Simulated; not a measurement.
The structure in question:

```
Cr
1.0
     2.88390    0.00000    0.00000
     0.00000    2.88390    0.00000
     0.00000    0.00000    2.88390
Cr
2
Direct
  0.00000 0.00000 0.00000
  0.50000 0.50000 0.50000
```

### Give a crystallographic description of this input.

The element is chromium. Space group: Im-3m (No. 229). Lattice: body-centred cubic. It belongs to the family called body-centred cubic (W type). The cell holds two atoms. The Cr atoms are each bonded to eight Cr in a cubic arrangement at 2.50 Å. Not all metal-metal contacts are counted. The bonds build a three-dimensional framework.

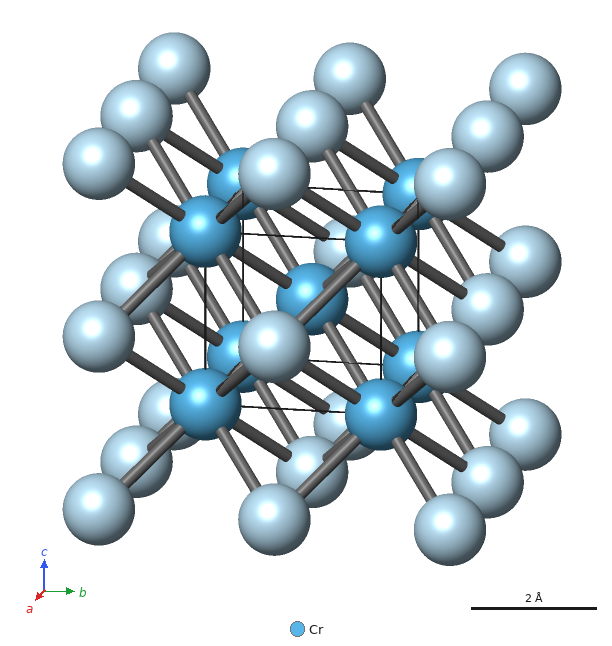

Crystal structure, ball-and-stick style, seen slightly off an axis. Lines trace the edges of the conventional unit cell. Periodic images bonded to atoms of the box are shown as well, in fainter colours.

It derives from a structure as deposited in the Crystallography Open Database. Earlier steps of the study may have refined or changed the cell and positions. The program was used for an electronic-structure calculation on it.

Timing: the run behind this (2 atoms in its input) took 28 s (wall time) on 2 threads of Arm Neoverse N1, with a peak memory of 0.34 GiB. Launch command: `dft run input.yaml --threads 2 --pin off --max-ram 4096MiB --backend cpu --events-out ev --progress --plain --runs-dir out`. The host was shared, so the time is rough. The program was a development build.
